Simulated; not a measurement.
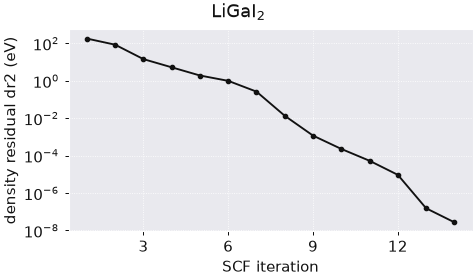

The plot shows the SCF iterations of a calculation: density residual dr2. The starting density is a sum of atomic densities corrected by a trained network.

LiGaI2 (4 atoms in the cell, total charge +10), run with an electronic-structure code.

```
crystal:
  lattice:
    - [4.416781224, 0.0, 0.0]
    - [-2.208390612, 3.825044743, 0.0]
    - [0.0, 0.0, 7.6046938986]
  atoms:
    - { symbol: Li, position: [0.0, 0.0, 0.0] }
    - { symbol: Ga, position: [0.0, 0.0, 0.5] }
    - { symbol: I, position: [0.3333333333, 0.6666666667, 0.2205085572] }
    - { symbol: I, position: [0.6666666667, 0.3333333333, 0.7794914428] }
basis:
  ecutwfc: 420
kpoints:
  mp_grid: { grid: [6, 6, 4] }
hamiltonian:
  xc: pbe
scf:
  occupations: { method: gaussian, width: 0.02 }
  max_iter: 80
output:
  forces: true
  eigenvalues: true
  stress: true
total_charge: 10
```

Launched with:
```bash
dft run input.yaml --threads 1 --pin off --max-ram 2560MiB --backend cpu --events-out ev --progress --plain --runs-dir out
```

How did this run end?

Answer. Converged, in 14 iterations. The residual falls at every step. From the first spectrum the program read the system as a metal and chose the LDOS preconditioner.

Is anything amiss with this input?

Answer. The input holds a fault (a charge that the system can't hold). The SCF closed all the same, which doesn't make the results meaningful for the real system.

Run time: the run behind this (4 atoms in its input) took 7.8 s of wall time on one thread of Intel Xeon 6975P-C (Granite Rapids), with a peak memory of 0.47 GiB. The host was shared, and the program was a development build.
